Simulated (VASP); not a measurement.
# The band structure of PbF₂

PbF₂ (space group Pnma, No. 62), with a = 6.398 Å, b = 3.859 Å and c = 7.641 Å. The plot shows bands calculated in VASP with the PBEsol functional (4 × 7 × 4 k-points). Dots are the computed points. Zero is the top of the valence band.

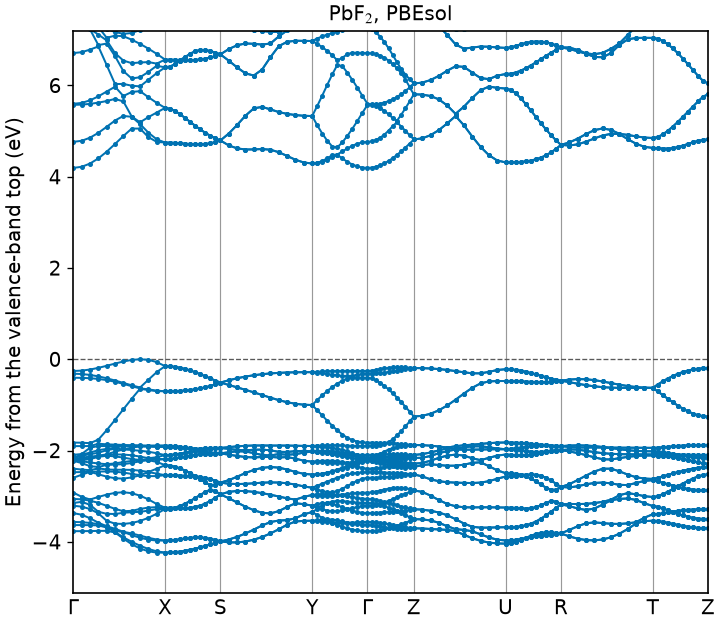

Along this path the valence-band top lies between X and Γ (about 27 % of the way from X) and the conduction-band bottom at Γ. That makes an indirect gap of 4.19 eV. Vertical transitions start at 4.45 eV, between Γ and Z (about 9 % of the way from Γ). The uppermost set of filled bands, 24 in number, spans 4.2 eV on these lines. Gaps from PBEsol tend to fall short of measured ones, often by a third or more. No spin–orbit coupling is included, which for Pb changes the bands noticeably.

| point | highest filled (eV) | lowest empty (eV) | difference (eV) |
| --- | --- | --- | --- |
| Γ | −0.26 | 4.19 | 4.45 |
| X | −0.15 | 4.75 | 4.90 |
| S | −0.51 | 4.79 | 5.30 |
| Y | −0.28 | 4.29 | 4.57 |
| Z | −0.19 | 4.82 | 5.01 |
| U | −0.22 | 4.31 | 4.53 |
| R | −0.47 | 4.70 | 5.17 |
| T | −0.63 | 4.63 | 5.26 |

Run time: 3.5 min on 8 MPI ranks of Intel Xeon 6975P-C (Granite Rapids), shared host (VASP, SCF and bands, PBEsol, PbF2, 12 atoms, k-mesh 4×7×4, cutoff 520 eV).
